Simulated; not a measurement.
## Charge state 0 of V_Si (Si site 1) in SiC (P6_3mc)

Aim: the structure, spin and electronic states of V_Si (Si site 1) in SiC (P6_3mc) with charge 0. The model is a cell of 96 host atoms with 1 Si taken out.

Program: an electronic-structure code. Level of theory: plane-wave PAW DFT, r2SCAN; relaxation and single points of a defect supercell. Results are calculated unless marked as measured.

### Step 1. The structure

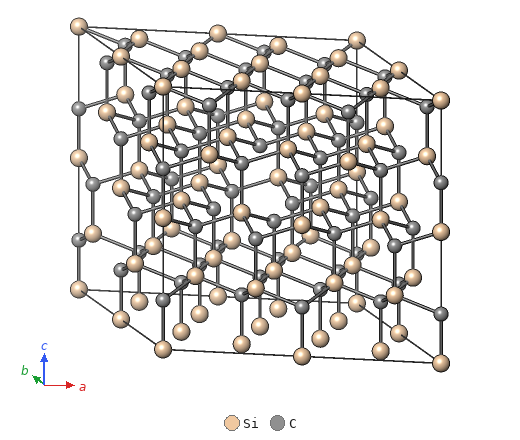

Start, viewed slightly off an axis; silicon light orange, carbon grey. Some periodic images of atoms are drawn too.

The cell holds 95 atoms: 47 Si and 48 C. Cell: a = 10.661 Å, b = 10.661 Å, c = 10.076 Å, α = 90.0°, β = 90.0°, γ = 120.0°. It derives from SiC (space group P6_3mc). Nearest the centre at fractional (0.500, 0.500, 0.500): C67 at 1.88 Å, C45 at 1.88 Å, C91 at 1.88 Å, C87 at 1.89 Å, Si27 at 3.08 Å, Si50 at 3.08 Å, Si73 at 3.08 Å, Si74 at 3.08 Å.

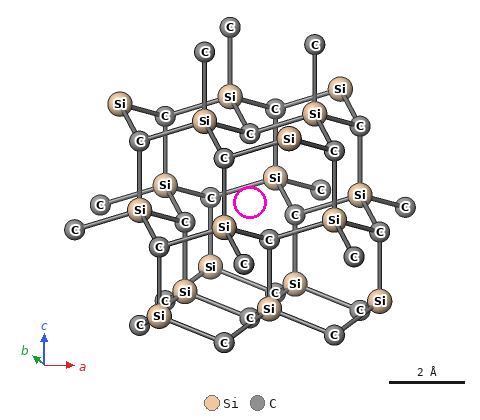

The atoms within 5 Å of the centre. A ring marks the centre wherever it is empty.

The host's dielectric constants go in as inputs: (7.09, 7.09, 7.40) for the electrons alone, (10.40, 10.40, 11.11) with the ions, computed on the host (DFPT, PBEsol, on the r2SCAN cell), and a cell off the functional's own equilibrium shifts the ionic part.

The cell's shortest repeat is 10.1 Å.

The run is spin-polarised, with the moment locked to 2 μB.

### Step 2. Relaxation, r2SCAN

Random displacements of about 0.05 Å break the site symmetry at the start, so that the relaxation can reach a distorted minimum if there is one. Forces are taken at the zone centre alone. The moment is locked at 2 μB to get this spin state; other moments, where tried, are runs of their own.

q0_M2.relax_smeared/input.yaml

```yaml
crystal:
  lattice:
    - [4.61640126, 2.66528051, 0.0]
    - [-4.61640126, 2.66528051, 0.0]
    - [0.0, 0.0, 10.07645233]
  atoms:
    - { symbol: Si, position: [0.0, 0.0, 0.49984802] }
    - { symbol: Si, position: [0.33333333, 0.66666667, 0.49984802] }
    - { symbol: Si, position: [0.66666667, 0.33333333, 0.49984802] }
    - { symbol: Si, position: [0.0, 0.66666667, 0.24991346] }
    - { symbol: Si, position: [0.33333333, 0.33333333, 0.24991346] }
    - { symbol: Si, position: [0.66666667, 0.0, 0.24991346] }
    - { symbol: Si, position: [0.0, 0.33333333, 0.749914] }
    - { symbol: Si, position: [0.33333333, 0.0, 0.749914] }
    - { symbol: Si, position: [0.66666667, 0.66666667, 0.749914] }
    - { symbol: Si, position: [0.0, 0.0, 0.99984839] }
    - { symbol: Si, position: [0.33333333, 0.66666667, 0.99984839] }
    - { symbol: Si, position: [0.66666667, 0.33333333, 0.99984839] }
    - { symbol: C, position: [0.0, 0.0, 0.18727964] }
    - { symbol: C, position: [0.33333333, 0.66666667, 0.18727964] }
    - { symbol: C, position: [0.66666667, 0.33333333, 0.18727964] }
    - { symbol: C, position: [0.0, 0.0, 0.68728286] }
    - { symbol: C, position: [0.33333333, 0.66666667, 0.68728286] }
    - { symbol: C, position: [0.66666667, 0.33333333, 0.68728286] }
    - { symbol: C, position: [0.0, 0.66666667, 0.43794789] }
    - { symbol: C, position: [0.33333333, 0.33333333, 0.43794789] }
    - { symbol: C, position: [0.66666667, 0.0, 0.43794789] }
    - { symbol: C, position: [0.0, 0.33333333, 0.93794574] }
    - { symbol: C, position: [0.33333333, 0.0, 0.93794574] }
    - { symbol: C, position: [0.66666667, 0.66666667, 0.93794574] }
  supercell: [2, 2, 1]
  defects: [{ vacancy: 72 }]
basis:
  ecutwfc: 500
  xc_grid: 2
hamiltonian:
  xc: r2scan
kpoints:
  mp_grid: { grid: [1, 1, 1] }
magnetization:
  spin_polarized: true
  initial_magnetization: 2
  spin_locking: { lock_magnetization: hard }
scf:
  occupations: { method: fermi_dirac, width: 0.01 }
  max_iter: 80
output:
  forces: true
  charged_corrections: { epsilon: [7.09, 7.09, 7.4], static_epsilon: [10.4, 10.4, 11.11] }
relax:
  f_tol: 0.01
  max_steps: 80
  random_displacement: { amplitude: 0.05, seed: 534 }
checkpoint:
  write: "../q0_M2.relax_smeared.run"
  compress: false
  write_wavefunctions: true
  write_every: 100000
```

Run with:

```
$ dft run input.yaml --threads 4 --pin off --max-ram 9420MiB --backend cpu --events-out ev --progress --plain --runs-dir out
```

Numbers of over 12 decimals in the logs are rounded to 6 here.

Output:

```text
[... repeated set-up lines and file paths are left out, and long positions are rounded to six places ...]
Warning: This run holds its total moment fixed (magnetization.spin_locking.lock_magnetization: hard) and mixes its density by anderson or broyden (scf.mixing.algorithm, typed or taken by auto). [...]
Engine: dft, aarch64-unknown-linux-gnu
Pseudopotentials: kind: paw
Pseudopotential: Si, paw, valence charge 4, recommended cutoff 500 eV (meta_gga), Si.paw
Pseudopotential: C, paw, valence charge 4, recommended cutoff 500 eV (meta_gga), C.paw
Functional definition: r2SCAN
  parameter k0 = 0.174
  parameter k1 = 0.065
  parameter a1 = 4.9479
  exchange = r2scan_x(k0 = k0, k1 = k1, a1 = a1)
  correlation = r2scan_c
Crystal: 95 atoms, lattice volume = 991.846 Å³
Basis set: ecut = 500 eV, 25243 PW (Γ), exchange–correlation on 160×160×150 points (8 copies of the dense FFT grid, shifted against one another)
Bands: 286, of which v1, the nominal top of the filled ones, is band 190 counted from 1 (189 counted from 0)
Symmetry: 1 space group operations
k-points: 1
Non-local potential: Si, projectors of the file, l = 0: 2, l = 1: 2, l = 2: 2
Non-local potential: C, projectors of the file, l = 0: 2, l = 1: 2, l = 2: 1
PAW form: soft (Blöchl's): semilocal exchange-correlation on the pseudo side does not see the compensation charge
PAW frozen core: Si, regenerated for the run's functional (the file was generated under x = pbe(κ = 0.804, μ = 0.219515), c = pbe(β = 0.066725))
PAW frozen core: C, regenerated for the run's functional (the file was generated under x = pbe(κ = 0.804, μ = 0.219515), c = pbe(β = 0.066725))
PAW one-centre angular grid: Si, 302 points (default); XC on 160 Gauss nodes
PAW one-centre angular grid: C, 302 points (default); XC on 239 of its mesh's 2573 points in the sphere
Initial density: superposition of atomic densities (chi_scale 0.1, normalization cell)
Starting moments: Σ|m| = 2 μB on 95 of 95 sites
Initial wavefunctions: pseudopotential atomic-orbital guess
Functional: x = r2scan, c = r2scan; τ floored in thin density (d = 2e-4 eV/Å³)
SCF iter   1: F=—  HF=-42192.964948 eV  |F-HF|=—  |Δ(HF+E_count)|=         —  Δρ=7.28e-2 (↑7.28e-2 ↓7.25e-2)  dr2=2.55e2  dr2_τ=6.94e0  dr2_m=4.62e-1  M=2.000 μB ∫|m|=2.026 μB  β_m=1.20  ethr=3.10e-3  ⟨swp⟩=6.0  Hψ=2610  notcnv=0  defer=88
preconditioner: auto → Resta (q_TF=auto, 2.325 Å⁻¹)  ε∞=3.9  [insulator: Δε(μ)=0.109 eV  Ē_g=13.525 eV  σ=0.010 eV  W_gap=0.99  n_scr=210 (ndim 8)  ℏωp=23.0 eV  f_vac=0.000  D(μ)=0.83/eV (n_scr^D=0)  ε∞_Penn≈3.9]
spin=Collinear: Resta preconditioning applied to the charge; magnetization (m = ρ↑ − ρ↓) channel mixes plain (no charge-response kernel on spin).
SCF iter   2: F=—  HF=-42146.715922 eV  |F-HF|=—  |Δ(HF+E_count)|=    4.62e1  Δρ=4.22e-2 (↑4.21e-2 ↓4.22e-2)  dr2=8.39e1  dr2_τ=5.86e-1  dr2_m=5.74e-2  M=2.000 μB ∫|m|=2.759 μB  β_m=1.20  ethr=3.10e-3  ⟨swp⟩=3.0  Hψ=1064  notcnv=0  defer=176  κ⁻¹=1.0e0(r=1)
SCF iter   3: F=—  HF=-42131.487027 eV  |F-HF|=—  |Δ(HF+E_count)|=    1.52e1  Δρ=1.63e-2 (↑1.63e-2 ↓1.62e-2)  dr2=8.09e0  dr2_τ=4.72e-2  dr2_m=1.80e-2  M=2.000 μB ∫|m|=3.678 μB  β_m=1.20  ethr=3.10e-3  ⟨swp⟩=3.0  Hψ=932  notcnv=0  defer=176  κ⁻¹=8.6e-2(r=2)
SCF iter   4: F=—  HF=-42132.158745 eV  |F-HF|=—  |Δ(HF+E_count)|=   6.72e-1  Δρ=1.05e-2 (↑1.05e-2 ↓1.05e-2)  dr2=2.51e0  dr2_τ=1.43e-2  dr2_m=2.07e-3  M=2.000 μB ∫|m|=3.715 μB  β_m=1.20  ethr=2.13e-3  ⟨swp⟩=3.0  Hψ=899  notcnv=0  defer=176  κ⁻¹=4.0e-3(r=3)
SCF iter   5: F=—  HF=-42132.571814 eV  |F-HF|=—  |Δ(HF+E_count)|=   4.13e-1  Δρ=1.79e-3 (↑1.79e-3 ↓1.75e-3)  dr2=8.39e-2  dr2_τ=9.34e-4  dr2_m=4.13e-3  M=2.000 μB ∫|m|=3.659 μB  β_m=1.20  ethr=6.61e-4  ⟨swp⟩=2.0  Hψ=699  notcnv=0  defer=176  κ⁻¹=5.1e-4(r=4)
SCF iter   6: F=—  HF=-42132.604084 eV  |F-HF|=—  |Δ(HF+E_count)|=   3.23e-2  Δρ=8.31e-4 (↑8.31e-4 ↓8.12e-4)  dr2=1.70e-2  dr2_τ=1.75e-4  dr2_m=2.75e-4  M=2.000 μB ∫|m|=3.615 μB  β_m=1.20  ethr=2.21e-5  ⟨swp⟩=2.5  Hψ=763  notcnv=0  defer=176  κ⁻¹=1.1e-4(r=5)
SCF iter   7: F=—  HF=-42132.604741 eV  |F-HF|=—  |Δ(HF+E_count)|=   6.56e-4  Δρ=4.89e-4 (↑4.71e-4 ↓4.89e-4)  dr2=4.97e-3  dr2_τ=4.47e-5  dr2_m=4.17e-5  M=2.000 μB ∫|m|=3.620 μB  β_m=1.20  ethr=4.47e-6  ⟨swp⟩=2.5  Hψ=746  notcnv=0  defer=176  κ⁻¹=1.7e-5(r=6)
SCF iter   8: F=—  HF=-42132.605682 eV  |F-HF|=—  |Δ(HF+E_count)|=   9.41e-4  Δρ=1.87e-4 (↑1.84e-4 ↓1.87e-4)  dr2=7.50e-4  dr2_τ=7.29e-6  dr2_m=2.63e-5  M=2.000 μB ∫|m|=3.620 μB  β_m=1.20  ethr=1.31e-6  ⟨swp⟩=2.0  Hψ=755  notcnv=0  defer=176  κ⁻¹=3.1e-6(r=7)
SCF iter   9: F=—  HF=-42132.606446 eV  |F-HF|=—  |Δ(HF+E_count)|=   7.64e-4  Δρ=7.19e-5 (↑6.78e-5 ↓7.19e-5)  dr2=1.44e-4  dr2_τ=1.15e-6  dr2_m=2.65e-6  M=2.000 μB ∫|m|=3.614 μB  β_m=1.20  ethr=1.97e-7  ⟨swp⟩=2.0  Hψ=920  notcnv=0  defer=176  κ⁻¹=1.1e-6(r=8)
SCF iter  10: F=—  HF=-42132.606497 eV  |F-HF|=—  |Δ(HF+E_count)|=   5.13e-5  Δρ=2.33e-5 (↑2.33e-5 ↓2.27e-5)  dr2=1.36e-5  dr2_τ=1.26e-7  dr2_m=5.63e-7  M=2.000 μB ∫|m|=3.610 μB  β_m=1.20  ethr=3.78e-8  ⟨swp⟩=2.0  Hψ=748  notcnv=0  defer=176  κ⁻¹=2.2e-7(r=8)
SCF iter  11: F=—  HF=-42132.606489 eV  |F-HF|=—  |Δ(HF+E_count)|=   7.43e-6  Δρ=1.36e-5 (↑1.32e-5 ↓1.36e-5)  dr2=4.73e-6  dr2_τ=3.28e-8  dr2_m=4.88e-8  M=2.000 μB ∫|m|=3.610 μB  β_m=1.20  ethr=6.58e-10  ⟨swp⟩=4.0  Hψ=1585  notcnv=0  κ⁻¹=5.2e-7(r=8)
SCF iter  12: F=-42132.606486 eV  HF=-42132.606485 eV  |F-HF|=2.04e-7  |Δ(HF+E_count)|=   3.98e-6  Δρ=4.99e-6 (↑4.87e-6 ↓4.99e-6)  dr2=5.91e-7  dr2_τ=6.34e-9  dr2_m=2.14e-8  M=2.000 μB ∫|m|=3.610 μB  ethr=6.58e-10  ⟨swp⟩=3.5  Hψ=1341  notcnv=0
SCF 1 converged in 12 iterations: F = -42132.606486 eV  dr2 = 5.91e-7
  greatest PAW one-centre occupation: 0.700 electrons in one spin orbital (limit 2), on the C atom at site 44 (counted from 0), in its partial waves of l = 0
relax step   1: F+E_penalty+E_count = -42132.60648562 eV  Δ(F+E_penalty+E_count) = +0.000e0 eV  max|allowed force component| = 2.096e0 eV/Å  Δτ_max = 0.0000 Å  (12 SCF iters, dr2 threshold 2.50e-6 eV, accepted)
[... the SCF cycles and remarks between the steps are left out from here to the last step ...]
relax step   2: F+E_penalty+E_count = -42135.62121439 eV  Δ(F+E_penalty+E_count) = -3.015e0 eV  max|allowed force component| = 1.405e0 eV/Å  Δτ_max = 0.1856 Å  (8 SCF iters, dr2 threshold 1.00e-4 eV, accepted)
relax step   3: F+E_penalty+E_count = -42136.54019199 eV  Δ(F+E_penalty+E_count) = -9.190e-1 eV  max|allowed force component| = 1.689e-1 eV/Å  Δτ_max = 0.0757 Å  (8 SCF iters, dr2 threshold 1.00e-4 eV, accepted)
relax step   4: F+E_penalty+E_count = -42136.53820242 eV  Δ(F+E_penalty+E_count) = +1.990e-3 eV  max|allowed force component| = 2.246e-1 eV/Å  Δτ_max = 0.0374 Å  (8 SCF iters, dr2 threshold 1.78e-6 eV, rejected (line search))
SCF iter   1: F=—  HF=-42136.546886 eV  |F-HF|=—  |Δ(HF+E_count)|=         —  Δρ=6.48e-4 (↑5.24e-4 ↓6.48e-4)  dr2=1.08e-2  dr2_τ=2.08e-3  dr2_m=8.22e-4  M=2.000 μB ∫|m|=3.860 μB  β_m=1.20  ethr=2.80e-5  ⟨swp⟩=5.5  Hψ=1564  notcnv=0  defer=176
SCF iter   2: F=—  HF=-42136.549449 eV  |F-HF|=—  |Δ(HF+E_count)|=   2.56e-3  Δρ=3.57e-4 (↑3.57e-4 ↓3.25e-4)  dr2=4.84e-3  dr2_τ=8.53e-6  dr2_m=1.88e-5  M=2.000 μB ∫|m|=3.860 μB  β_m=1.20  ethr=2.84e-6  ⟨swp⟩=2.5  Hψ=1041  notcnv=0  defer=176  κ⁻¹=1.0e0(r=1)
SCF iter   3: F=—  HF=-42136.548529 eV  |F-HF|=—  |Δ(HF+E_count)|=   9.21e-4  Δρ=1.83e-4 (↑1.78e-4 ↓1.83e-4)  dr2=1.27e-3  dr2_τ=3.23e-6  dr2_m=3.93e-6  M=2.000 μB ∫|m|=3.858 μB  β_m=1.20  ethr=1.27e-6  ⟨swp⟩=2.5  Hψ=694  notcnv=0  defer=176  κ⁻¹=1.8e-1(r=2)
SCF iter   4: F=—  HF=-42136.548342 eV  |F-HF|=—  |Δ(HF+E_count)|=   1.86e-4  Δρ=5.75e-5 (↑5.75e-5 ↓5.15e-5)  dr2=8.90e-5  dr2_τ=5.09e-7  dr2_m=2.10e-6  M=2.000 μB ∫|m|=3.856 μB  β_m=1.20  ethr=3.33e-7  ⟨swp⟩=2.0  Hψ=693  notcnv=0  defer=176  κ⁻¹=8.0e-3(r=3)
SCF iter   5: F=—  HF=-42136.548734 eV  |F-HF|=—  |Δ(HF+E_count)|=   3.92e-4  Δρ=3.07e-5 (↑2.88e-5 ↓3.07e-5)  dr2=2.59e-5  dr2_τ=1.39e-7  dr2_m=3.00e-7  M=2.000 μB ∫|m|=3.856 μB  β_m=1.20  ethr=2.34e-8  ⟨swp⟩=2.0  Hψ=738  notcnv=0  defer=176  κ⁻¹=2.9e-3(r=4)
SCF iter   6: F=—  HF=-42136.548741 eV  |F-HF|=—  |Δ(HF+E_count)|=   6.54e-6  Δρ=1.56e-5 (↑1.18e-5 ↓1.56e-5)  dr2=4.65e-6  dr2_τ=2.71e-8  dr2_m=1.99e-7  M=2.000 μB ∫|m|=3.856 μB  β_m=1.20  ethr=6.81e-9  ⟨swp⟩=2.0  Hψ=695  notcnv=0  defer=176  κ⁻¹=4.5e-4(r=5)
SCF iter   7: F=—  HF=-42136.548743 eV  |F-HF|=—  |Δ(HF+E_count)|=   2.23e-6  Δρ=6.04e-6 (↑6.04e-6 ↓6.04e-6)  dr2=1.09e-6  dr2_τ=6.51e-9  dr2_m=9.74e-9  M=2.000 μB ∫|m|=3.856 μB  β_m=1.20  ethr=1.22e-9  ⟨swp⟩=2.0  Hψ=766  notcnv=0  defer=176  κ⁻¹=9.9e-5(r=6)
SCF iter   8: F=—  HF=-42136.548743 eV  |F-HF|=—  |Δ(HF+E_count)|=   3.88e-7  Δρ=2.04e-6 (↑2.04e-6 ↓1.82e-6)  dr2=1.06e-7  dr2_τ=9.24e-10  dr2_m=2.72e-9  M=2.000 μB ∫|m|=3.856 μB  β_m=1.20  ethr=2.87e-10  ⟨swp⟩=2.0  Hψ=749  notcnv=0  defer=176  κ⁻¹=2.0e-5(r=7)
SCF iter   9: F=-42136.548744 eV  HF=-42136.548744 eV  |F-HF|=1.46e-8  |Δ(HF+E_count)|=   6.13e-8  Δρ=1.07e-6 (↑1.04e-6 ↓1.07e-6)  dr2=3.33e-8  dr2_τ=2.58e-10  dr2_m=1.72e-10  M=2.000 μB ∫|m|=3.856 μB  ethr=2.63e-11  ⟨swp⟩=3.0  Hψ=1331  notcnv=0
SCF 5 converged in 9 iterations: F = -42136.548744 eV  dr2 = 3.33e-8
relax step   5: F+E_penalty+E_count = -42136.54874353 eV  Δ(F+E_penalty+E_count) = -8.552e-3 eV  max|allowed force component| = 4.644e-3 eV/Å  Δτ_max = 0.0173 Å  (9 SCF iters, accepted)
NSCF: frozen V_eff on 1 k-points
the band table was solved once a step of the walk had ended and its energy, with any forces and stress, was formed, with the checks that follow a solve (2747 applications of the Hamiltonian). They found nothing against the state; [...]
iter 1 solved again at ethr=8.79e-12 eV; its pass at ethr=3.10e-3 eV (dr2=3.34e-8 eV) is discarded
SCF iter   1: F=—  HF=-42136.548744 eV  |F-HF|=—  |Δ(HF+E_count)|=         —  Δρ=1.07e-6 (↑1.04e-6 ↓1.07e-6)  dr2=3.34e-8  dr2_τ=2.57e-10  dr2_m=1.72e-10  M=2.000 μB ∫|m|=3.856 μB  β_m=1.20  ethr=8.79e-12  ⟨swp⟩=1.0  Hψ=1588  notcnv=0
SCF iter   2: F=-42136.548744 eV  HF=-42136.548744 eV  |F-HF|=1.02e-8  |Δ(HF+E_count)|=   8.80e-9  Δρ=7.87e-7 (↑7.85e-7 ↓7.87e-7)  dr2=1.85e-8  dr2_τ=1.21e-10  dr2_m=1.54e-11  M=2.000 μB ∫|m|=3.856 μB  ethr=8.78e-12  ⟨swp⟩=2.0  Hψ=960  notcnv=0
SCF 6 converged in 2 iterations: F = -42136.548744 eV  dr2 = 1.85e-8
NSCF: frozen V_eff on 1 k-points
the band table was solved once a step of the walk had ended and its energy, with any forces and stress, was formed, with the checks that follow a solve (1861 applications of the Hamiltonian). They found nothing against the state; [...]
SCF converged after 2 iterations
Stability not checked: this state was not tested for a lower state beside it, because the mixer in use, unlike msr1, does not test its closes by its own steps (another_mixer; see scf.mixing.algorithm and scf.lower_state_search)
Magnetization: 2.0000 μB (191.0000 up, 189.0000 down)
Absolute magnetization: 3.8647 μB (∫|ρ↑−ρ↓|, with the PAW one-centre terms)
Spin contamination: 0.6469 ħ² per cell (⟨S²⟩ above its minimum at these occupations)
Per-site moments (μB) at R_I (Å): [(0.00115993, 0.776693), (-0.00225052, 0.761206), (-0.00224932, 0.761277), [... 92 left out ...]
Free energy (F): -42136.548744 eV
Harris-Foulkes:  -42136.548744 eV  (|F-HF|=1.02e-8)
Internal energy: -42136.548744 eV  (E = F + TS)
E sigma→0 (E₀):  -42136.548744 eV
Fermi energy:    9.720697 (↑ 9.916253, ↓ 9.658046) eV
--- Per-component energies (eV) ---
  E_band       = 1135.923490
  E_kinetic    = 6483.099277
  E_local      = -5246.195808  (includes V_loc(G=0)·N_el)
  E_nonlocal   = 2396.967724
  E_hartree    = 1655.730211
  E_xc         = -4809.144105
  E_vxc        = -5637.473827  (∫ρ·V_xc dr)
  E_paw        = -29254.887610  (= ΣΔE_a)
  E_vpaw       = -436.773802  (= ΣTr[D̂ρ^β])
  E_aug_tail   = 0.000388  (compensation charges beyond the density's cutoff)
  E_vtau       = 264.840150  (kinetic-family band-sum trace: ∫τ·v_τ [+ j·A + Jᵃ·Aᵃ] dr)
  E_ewald      = -13357.337331
  E_core_change = -4.781489  (= ΣΔE_core)
  E_smearing   = -0.000000  (= −TS)
  E_closure    = 0.000000  (closes the sum)
  Σ components = -42136.548744   (vs F -42136.548744, Δ=0.00e0)
--- Forces (eV/Å), atoms counted from 1 ---
  atom   1  Si     0.00167088    -0.00007869    -0.00125503
  atom   2  Si    -0.00037406    -0.00036104    -0.00018187
  atom   3  Si    -0.00216813     0.00238284     0.00062651
  [... 23 atoms left out ...]
  atom  27  Si     0.00172230    -0.00218831    -0.00092603
  [... 17 atoms left out ...]
  atom  45  C     -0.00042833    -0.00001742    -0.00053783
  [... 4 atoms left out ...]
  atom  50  Si     0.00006922    -0.00270525    -0.00421391
  [... 16 atoms left out ...]
  atom  67  C      0.00305026    -0.00290549     0.00000566
  [... 5 atoms left out ...]
  atom  73  Si     0.00189946     0.00057111    -0.00319834
  atom  74  Si    -0.00062778     0.00074412     0.00163912
  [... 12 atoms left out ...]
  atom  87  C      0.00111209     0.00154168    -0.00062615
  [... 3 atoms left out ...]
  atom  91  C     -0.00000025    -0.00049292     0.00015965
  [... 4 atoms left out ...]
  max |Σ_I F_I| component: 5.58e-3 eV/Å
--- Band table (eV) ---
  k-point 0 ↑: bands = ["-7.0296", "-5.8384", "-5.8020", "-5.6244", [... 278 left out ...] "17.9699", "17.9737", "18.0152", "18.0750"]
  k-point 0 ↓: bands = ["-7.0084", "-5.8153", "-5.7741", "-5.6140", [... 278 left out ...] "17.9736", "17.9764", "18.0183", "18.0955"]
--- Relaxed structure (5 steps of the walk, 4 accepted, 0 SCFs on fresh bases) ---
  F+E_penalty+E_count = -42136.54874353 eV   max|allowed force component| = 4.644e-3 eV/Å
  atoms:
    - { symbol: Si, position: [-0.001168, -0.001145, 0.500191] }
    - { symbol: Si, position: [0.166447, 0.331400, 0.501158] }
    - { symbol: Si, position: [0.331394, 0.166446, 0.501150] }
    [... 23 atoms left out ...]
    - { symbol: Si, position: [0.333725, 0.668227, 0.501147] }
    [... 17 atoms left out ...]
    - { symbol: C, position: [0.315104, 0.500558, 0.431026] }
    [... 4 atoms left out ...]
    - { symbol: Si, position: [0.668212, 0.333754, 0.501158] }
    [... 16 atoms left out ...]
    - { symbol: C, position: [0.500552, 0.315156, 0.431027] }
    [... 5 atoms left out ...]
    - { symbol: Si, position: [0.664190, 0.833401, 0.501936] }
    - { symbol: Si, position: [0.833395, 0.664207, 0.501914] }
    [... 12 atoms left out ...]
    - { symbol: C, position: [0.500778, 0.500790, 0.707760] }
    [... 3 atoms left out ...]
    - { symbol: C, position: [0.682459, 0.682471, 0.432812] }
    [... 4 atoms left out ...]
```

Elapsed: 2.8 min, on 4 threads of Arm Neoverse V1, shared host; peak memory 2.6 GiB; 11 min of CPU time.

(Part 1 of 2 ends here.)

[Logs are printed without paths, hosts, clocks, repeated set-up lines and the standing remarks that a program may print on its own settings, such as how far it seeks lower states.]

[Hosts, paths, dates, database ids (printed as entryN), source tags and the programs' standing remarks are cut or masked in the printed files.]

[A defect's name tells the site on which it was built; relaxed atoms can leave that site.]

[For some hosts the program warned that the k-mesh of the response run may be too coarse for force constants and the static dielectric constant; such warnings are not shown here.]
